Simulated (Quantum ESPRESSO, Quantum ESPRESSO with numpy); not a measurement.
**What limits the mobility in AlP**

Estimate the carrier mobilities of AlP from masses, dielectric constants, phonons and deformation potentials.

Calculated with Quantum ESPRESSO 7.5; DFT LDA, scalar-relativistic, plane waves, GBRV ultrasoft pseudopotentials.

The database entry behind the starting cell differs from later determinations by our own check (0.1 to 0.3 % short, probably kX units), so it need not match the best structure at ambient conditions.

### Step 1. Starting point

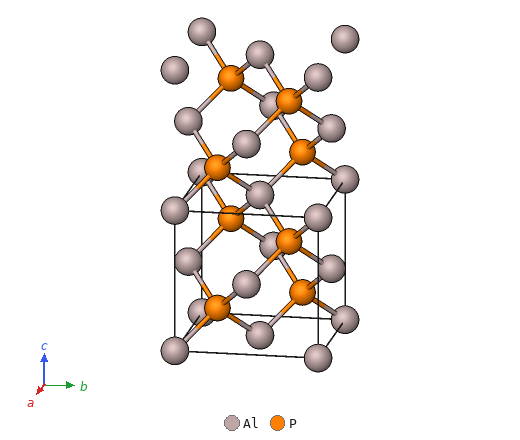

The cell as given, slightly off an axis (aluminium light grey, phosphorus orange). 1×1×2 cells are drawn. This picture shows the conventional cell, with its axes. Bonds to atoms that aren't drawn are left out. Some periodic images of atoms are drawn too.

### Step 2. Ground state

The self-consistent density of the unstrained cell, on which its band runs build.

scf.in reads:

```
&control
   calculation = 'scf'
   prefix = 'x'
   outdir = './tmp'
   pseudo_dir = './pseudo'
   tprnfor = .true.
   tstress = .true.
/
&system
   ibrav = 0
   nat = 2
   ntyp = 2
   ecutwfc = 40.0
   ecutrho = 240.0
   occupations = 'fixed'
   nbnd = 6
/
&electrons
   conv_thr = 1.0d-12
   mixing_beta = 0.7
   electron_maxstep = 100
/
ATOMIC_SPECIES
 Al     26.9815  Al.upf
 P      30.9738  P.upf
CELL_PARAMETERS angstrom
     0.000000000    2.725500000    2.725500000
     2.725500000    0.000000000    2.725500000
     2.725500000    2.725500000    0.000000000
ATOMIC_POSITIONS crystal
 Al     0.000000000   0.000000000   0.000000000
 P      0.250000000   0.250000000   0.250000000
K_POINTS automatic
 8 8 8 0 0 0
```

The run is started by

```console
OMP_NUM_THREADS=1 mpirun -n 4 pw.x -nk 4 -in scf.in > scf.out
```

The program printed:

```text
Program PWSCF v.7.5

     This program is part of the open-source Quantum ESPRESSO suite
     for quantum simulation of materials; please cite
         "P. Giannozzi et al., J. Phys.:Condens. Matter 21 395502 (2009);
         "P. Giannozzi et al., J. Phys.:Condens. Matter 29 465901 (2017);
         "P. Giannozzi et al., J. Chem. Phys. 152 154105 (2020);
     in publications or presentations arising from this work. More details at

     Message from routine setup:
[...]
Total force =     0.000000     Total SCF correction =     0.000000

     Computing stress (Cartesian axis) and pressure

          total   stress  (Ry/bohr**3)                   (kbar)     P=       -9.02
[...]
0.00000000  -0.00006130   0.00000000            0.00       -9.02        0.00
   0.00000000   0.00000000  -0.00006130            0.00        0.00       -9.02

     Writing all to output data dir ./tmp/x.save/ :
     XML data file, charge density, pseudopotentials, collected wavefunctions

   JOB DONE.
[key lines of the parts left out:]
!    total energy              =     -22.29324856 Ry
convergence has been achieved in  10 iterations
```

Run time: 2.8 s. Hardware: 4 MPI ranks of Intel Xeon Platinum 8488C (Sapphire Rapids), shared host; peak memory 0.08 GiB.

This step gave:

| Quantity | Value |
| --- | --- |
| free energy | -303.3151 eV |
| energy per atom | -151.6575 eV |
| volume per atom | 20.25 Å³ |
| pressure | -0.9020 GPa |
| gap on the ground-state mesh | 1.434 eV |

At this level the gap is 1.43 eV on the k-mesh of the self-consistent run, which can miss the band edges.

### Step 3. Curvature at the band edges

The curvature is taken from levels at small steps around each extremum, in 13 directions and at two step lengths.

bands.in reads:

```
&control
  verbosity = 'high'
   calculation = 'bands'
   prefix = 'x'
   outdir = './tmp'
   pseudo_dir = './pseudo'
/
&system
  nbnd = 12
   ibrav = 0
   nat = 2
   ntyp = 2
   ecutwfc = 40.0
   ecutrho = 240.0
   occupations = 'fixed'
/
&electrons
  diago_full_acc = .true.
  diago_thr_init = 1.0d-9
   conv_thr = 1.0d-12
   mixing_beta = 0.7
   electron_maxstep = 100
/
ATOMIC_SPECIES
 Al     26.9815  Al.upf
 P      30.9738  P.upf
CELL_PARAMETERS angstrom
     0.000000000    2.725500000    2.725500000
     2.725500000    0.000000000    2.725500000
     2.725500000    2.725500000    0.000000000
ATOMIC_POSITIONS crystal
 Al     0.000000000   0.000000000   0.000000000
 P      0.250000000   0.250000000   0.250000000
K_POINTS crystal
 106
   0.000000000 -0.500000000 -0.500000000 1
   0.000000000 -0.482648928 -0.482648928 1
   0.017351072 -0.500000000 -0.482648928 1
   0.017351072 -0.482648928 -0.500000000 1
   0.012269061 -0.487730939 -0.475461879 1
  -0.012269061 -0.487730939 -0.500000000 1
   0.012269061 -0.475461879 -0.487730939 1
  -0.012269061 -0.500000000 -0.487730939 1
      [... 98 more points cut here ...]
```

The run is started by

```console
OMP_NUM_THREADS=1 mpirun -n 4 pw.x -nk 4 -in bands.in > bands.out
```

The program printed:

```text
[banner, memory and clock lines left out]
Program PWSCF v.7.5

     Atomic positions and unit cell read from directory:
     ./tmp/x.save/

     Message from routine setup:
     using ibrav=0 with symmetry is DISCOURAGED, use correct ibrav instead

     G-vector sticks info

     bravais-lattice index     =            0
     lattice parameter (alat)  =       7.2838  a.u.
     unit-cell volume          =     273.2531 (a.u.)^3
     number of atoms/cell      =            2
     number of atomic types    =            2
     number of electrons       =         8.00
[...]
16.6461  16.9490  16.9490  17.6390

          k =-0.7071 0.0245-0.0000 (  1162 PWs)   bands (ev):

    -4.3006  -0.5146   2.7123   2.7150   6.3364   7.2202  15.6769  15.7446
    16.4303  16.8266  17.0868  17.7759

          k =-0.7071-0.0000 0.0245 (  1162 PWs)   bands (ev):

    -4.3006  -0.5146   2.7123   2.7150   6.3364   7.2202  15.6769  15.7446
    16.4303  16.8266  17.0868  17.7759

     [... levels at further points cut ...]
          k = 0.0106-0.0106-0.0106 (  1209 PWs)   bands (ev):

    -6.6890   4.8516   4.8745   4.8745   8.0068   9.3312   9.3346   9.3346
    13.6659  13.6659  14.7975  16.9623

     XML data file, pseudopotentials, collected wavefunctions
```

Elapsed: 7 s, on 4 MPI ranks; peak memory 0.08 GiB.

This step gave:

* gap: 1.434 eV
* least direct gap at the extrema: 3.111 eV

Principal masses from central differences at 0.008 and 0.03 1/Å; none where several bands meet, where no mass tensor could be fitted or where the gap at the point is too small for a parabola; 0.04 and 0.08 1/Å away from Γ, extrapolated to zero step, since the plane-wave count jumps with k. Band extrema:

| band | point | k1 | k2 | k3 | valleys in the zone | degeneracy | E - E_VBM (eV) | direct gap there (eV) | m1 (m_e) | m2 (m_e) | m3 (m_e) | DOS mass of one valley (m_e) | conductivity mass (m_e) | non-parabolicity (1/eV) |
| --- | --- | --- | --- | --- | --- | --- | --- | --- | --- | --- | --- | --- | --- | --- |
| conduction | X | 0 | -0.5 | -0.5 | 3 | 1 | 1.434 | 3.584 | 0.242 | 0.242 | 0.793 | 0.36 | 0.315 | - |
| valence | Γ | 0 | 0 | 0 | 1 | 3 | 0 | 3.111 | - | - | - | - | - | - |

The refined gap is 1.434 eV, within a few meV of the value on the ground-state mesh. The valence top is threefold here, which spin–orbit coupling would split.

### Step 4. Deformation potentials

Levels of different cells share no zero. Differences between bands need none; single edges are taken against the potential at the nuclei.

This step: DFT LDA, scalar-relativistic, plane waves, GBRV ultrasoft pseudopotentials (Quantum ESPRESSO with numpy post-processing).

This step gave:

```
bulk modulus                            : 86.7 GPa
conduction volume potential             : 3.962 eV, from the electrostatic potential at the nuclei
valence volume potential                : 2.063 eV, from the electrostatic potential at the nuclei
C11                                     : 129.8 GPa
C12                                     : 64.9 GPa
C44                                     : 61.7 GPa
shear deformation potential b           : -1.593 eV (Bir-Pikus, valence band at Γ)
shear deformation potential d           : -4.789 eV (Bir-Pikus, valence band at Γ)
Ξu of the X valleys                     : 5.305 eV, Herring-Vogt Xi_u of that conduction valley
effective acoustic potentials           : 5.45, 6.87 eV, electrons and holes, as the scattering model takes them: the volume part, with a shear part where a uniaxial potential or b and d were obtained; below cubic symmetry the r.m.s. over the strain directions that were run, each counted once
volume deformation potential of the gap : 1.9 eV, dE_gap/dlnV
pressure coefficient of the gap         : -21.9 meV/GPa
```

Central differences at +-0.01; hydro per unit volume strain; trig: xy = yz = xz; mean over a degenerate set; potential at the nuclei: smooth potential under a Gaussian of 0.2 Å, mean over atoms; neither reference gives absolute potentials. Deformation, by row:

| strain | band | point | kx (Å⁻¹) | ky (Å⁻¹) | kz (Å⁻¹) | dE/d(strain), from the electrostatic potential at the nuclei (eV) | the same from the deepest semicore band (eV) | lowest branch less the mean (eV) | highest branch less the mean (eV) |
| --- | --- | --- | --- | --- | --- | --- | --- | --- | --- |
| hydro | conduction | X | -1.153 | 0 | 0 | 3.962 | - | - | - |
| hydro | valence | Γ | 0 | 0 | 0 | 2.063 | - | 0 | 0 |
| zz | conduction | X | -1.153 | 0 | 0 | 2.192 | - | - | - |
| zz | conduction | X | 0 | 0 | -1.153 | 7.497 | - | - | - |
| zz | valence | Γ | 0 | 0 | 0 | 2.063 | - | -3.186 | 1.593 |
| trig | conduction | X | -1.153 | 0 | 0 | 0.065 | - | - | - |
| trig | valence | Γ | 0 | 0 | 0 | -0.002 | - | -16.59 | 8.294 |

One per cent more volume, by uniform scaling, moves the gap of 1.43 eV by +19 meV.

### Step 5. Linear response at Γ

Polar scattering is set by the two dielectric constants and the longitudinal optical modes, which linear response at the zone centre gives.

This step: DFT LDA, scalar-relativistic, plane waves, GBRV ultrasoft pseudopotentials (Quantum ESPRESSO 7.5).

ph.in reads:

```
phonons
&inputph
   prefix = 'x'
   outdir = './tmp'
   fildyn = 'g.dyn'
   tr2_ph = 1.0d-16
   epsil = .true.
/
0.000000000 0.000000000 0.000000000
```

scf.in is that of step 2.

The run is started by

```console
OMP_NUM_THREADS=1 mpirun -n 4 ph.x -nk 4 -in ph.in > ph.out
```

The program printed:

```text
[banner, memory and clock lines left out]
Program PHONON v.7.5

     ./tmp/x.save/

     IMPORTANT: XC functional enforced from input :
     Exchange-correlation= PZ
                           (   1   1   0   0   0   0   0)
     Any further DFT definition will be discarded
     Please, verify this is what you really want

     G-vector sticks info

     Reading collected, re-writing distributed wavefunctions in ./tmp/

     Number and degeneracy of irreps per q-point
       N         xq(1)         xq(2)         xq(3)   N irreps
[...]
freq (    1) =      -0.278074 [THz] =      -9.275559 [cm-1]
     freq (    2) =      -0.278074 [THz] =      -9.275559 [cm-1]
     freq (    3) =      -0.278074 [THz] =      -9.275559 [cm-1]
     freq (    4) =      13.071692 [THz] =     436.024709 [cm-1]
     freq (    5) =      13.071692 [THz] =     436.024709 [cm-1]
     freq (    6) =      13.071692 [THz] =     436.024709 [cm-1]
 **************************************************************************

     Mode symmetry, T_d (-43m)  point group:

     freq (   1-   3) =         -9.3  [cm-1]   --> T_2  G_15 P_4   I+R
     freq (   4-   6) =        436.0  [cm-1]   --> T_2  G_15 P_4   I+R
```

Wall time 17 s (4 MPI ranks); peak memory 0.28 GiB.

This step gave:

| Property | Result |
| --- | --- |
| Γ frequencies | -9.28, -9.28, -9.28, 436.0, 436.0, 436.0 cm⁻¹ (negative: imaginary), no sum rule, no LO-TO term |
| Γ symmetry | T_2 G_15 P_4 I+R, T_2 G_15 P_4 I+R, T_2 G_15 P_4 I+R, T_2 G_15 P_4 I+R, T_2 G_15 P_4 I+R, T_2 G_15 P_4 I+R |

ε∞:

```
8.65 0.00 0.00
0.00 8.65 0.00
0.00 0.00 8.65
```

Born charge (rows field, columns displacement), before the sum rule (e), principal values of the symmetric part by kind of site:

| atom | atoms with these values | low | middle | high | mean |
| --- | --- | --- | --- | --- | --- |
| Al1 | 1 | 2.21 | 2.21 | 2.21 | 2.21 |
| P2 | 1 | -2.26 | -2.26 | -2.26 | -2.26 |

In full for P2:

```
-2.26  0.00  0.00
 0.00 -2.26  0.00
 0.00  0.00 -2.26
```

Normalised displacements of the dynamical-matrix file; no sum rule. The modes at Γ (shares of kinetic energy by element, %) (negative means imaginary):

| mode | frequency (cm⁻¹) | symmetry | Al % | P % |
| --- | --- | --- | --- | --- |
| 1 | -9.3 | T_2 G_15 P_4 I+R | 47 | 53 |
| 2 | -9.3 | T_2 G_15 P_4 I+R | 47 | 53 |
| 3 | -9.3 | T_2 G_15 P_4 I+R | 47 | 53 |
| 4 | 436.0 | T_2 G_15 P_4 I+R | 53 | 47 |
| 5 | 436.0 | T_2 G_15 P_4 I+R | 53 | 47 |
| 6 | 436.0 | T_2 G_15 P_4 I+R | 53 | 47 |

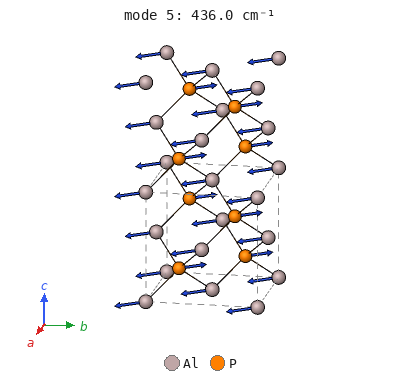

Displacement patterns of mode 5 at Γ; arrows are exaggerated. Bonds to atoms that aren't drawn are left out. 1×1×2 conventional cells are drawn. Some periodic images of atoms are drawn too.

### Step 6. dynmat.x

The dynamical matrix is diagonalised with the sum rule, and the modes' dipoles give the ionic part of the static constant.

dynmat.in reads:

```
&input
   fildyn = 'g.dyn'
   asr = 'simple'
   fileig = 'dynmat.eig'
   lperm = .true.
/
```

The run is started by

```console
dynmat.x -in dynmat.in > dynmat.out
```

The program printed:

```text
[banner, memory and clock lines left out]
Program DYNMAT v.7.5

     Reading Dynamical Matrix from file g.dyn
     ...Force constants read
     ...epsilon and Z* read
     A direction for q was not specified:TO-LO splitting will be absent

     Polarizability (A^3 units)
     multiply by 0.281810 for Clausius-Mossotti correction
        24.635617   -0.000000   -0.000000
        -0.000000   24.635617    0.000000
        -0.000000    0.000000   24.635617

     IR activities are in (D/A)^2/amu units

# mode   [cm-1]    [THz]      IR
    1      0.00    0.0000    0.0000
    2      0.00    0.0000    0.0000
    3      0.00    0.0000    0.0000
    4    436.12   13.0746    7.9640
    5    436.12   13.0746    7.9640
    6    436.12   13.0746    7.9640

Electronic dielectric permittivity tensor (relative, adimensional)
[...]
... with zone-center polar mode contributions
[...]
0.000000   10.850960    0.000000
         0.000000    0.000000   10.850960
```

Elapsed: 0.6 s, on 1 thread; peak memory 0.28 GiB.

Numbers from this step:

| Property | Result |
| --- | --- |
| frequencies | 0, 0, 0, 436.1, 436.1, 436.1 cm⁻¹ |

Unit eigenvectors of the mass-weighted matrix after the sum rule; no LO-TO term. The modes at Γ (shares of kinetic energy by element, %):

| mode | frequency (cm⁻¹) | symmetry | Al % | P % |
| --- | --- | --- | --- | --- |
| 1 | 0.0 | T_2 G_15 P_4 I+R | 47 | 53 |
| 2 | 0.0 | T_2 G_15 P_4 I+R | 47 | 53 |
| 3 | 0.0 | T_2 G_15 P_4 I+R | 47 | 53 |
| 4 | 436.1 | T_2 G_15 P_4 I+R | 53 | 47 |
| 5 | 436.1 | T_2 G_15 P_4 I+R | 53 | 47 |
| 6 | 436.1 | T_2 G_15 P_4 I+R | 53 | 47 |

Each mode apart, no LO-TO term. Infrared lines, with heights relative to the strongest:

| position (cm⁻¹) | lines merged | label | IR intensity, relative |
| --- | --- | --- | --- |
| 436 | 3 | T_2 G_15 P_4 I+R | 100 |

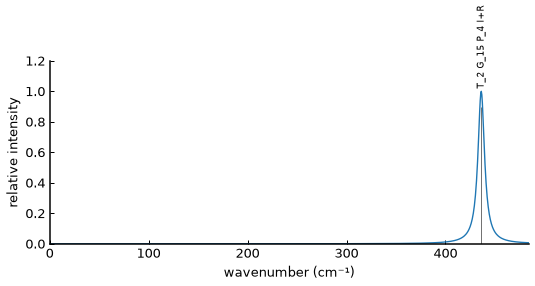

The infrared spectrum, broadened with Lorentzians of width 8 cm⁻¹; bars mark the lines.

ε₀ (ions relaxed, fixed cell):

```
10.85  0.00  0.00
 0.00 10.85  0.00
 0.00  0.00 10.85
```

### Step 7. Zone-centre modes with the field of longitudinal waves

dynmat.in reads:

```
&input
   fildyn = 'g.dyn'
   asr = 'simple'
   fileig = 'dynmat.eig'
   q(1) = 1.0
   q(2) = 0.0
   q(3) = 0.0
/
```

The run is started by

```console
dynmat.x -in dynmat.in > dynmat.out
```

The program printed:

```text
[banner, memory and clock lines left out]
Program DYNMAT v.7.5

     Reading Dynamical Matrix from file g.dyn
     ...Force constants read
     ...epsilon and Z* read

     Polarizability (A^3 units)
     multiply by 0.281810 for Clausius-Mossotti correction
        24.635617   -0.000000   -0.000000
        -0.000000   24.635617    0.000000
        -0.000000    0.000000   24.635617

     IR activities are in (D/A)^2/amu units

# mode   [cm-1]    [THz]      IR
    1     -0.00   -0.0000    0.0000
    2      0.00    0.0000    0.0000
    3      0.00    0.0000    0.0000
    4    436.12   13.0746    7.9640
    5    436.12   13.0746    7.9640
    6    488.59   14.6476    7.9640
```

Run time: 0.6 s. Hardware: 1 thread; peak memory 0.28 GiB.

Numbers from this step:

- frequencies: 0, 0, 0, 436.1, 436.1, 488.6 cm⁻¹

### Step 8. Polaron and mobility models

The masses and dielectric data now enter closed formulas: Feynman's polaron for polar coupling, and, with the potentials and the stiffness, relaxation times for acoustic, polar and impurity scattering.

This step: DFT LDA, scalar-relativistic, plane waves, GBRV ultrasoft pseudopotentials (Quantum ESPRESSO with numpy post-processing).

This step gave:

| Quantity | Value |
| --- | --- |
| electron hydrogenic level | 36.4 meV, effective-mass donor or acceptor, conductivity mass and static constant |
| electron bohr radius | 18.2 Å |
| hole hydrogenic level | 60.9 meV, effective-mass donor or acceptor, conductivity mass and static constant |
| hole bohr radius | 10.9 Å |
| Fröhlich estimate of the gap shift | -35.1 meV, zero-point, weak-coupling estimate |
| Wannier exciton binding | 35.9, 22.8 meV, with eps_inf and with eps_static |

(Continued in part 2 of 2.)

[Launcher and loader lines and one remark on files are left out of these logs.]

[Logs are printed without paths, hosts, clocks, repeated set-up lines and the standing remarks that a program may print on its own settings, such as how far it seeks lower states.]

[Hosts, paths, dates, database ids (printed as entryN), source tags and the programs' standing remarks are cut or masked in the printed files.]
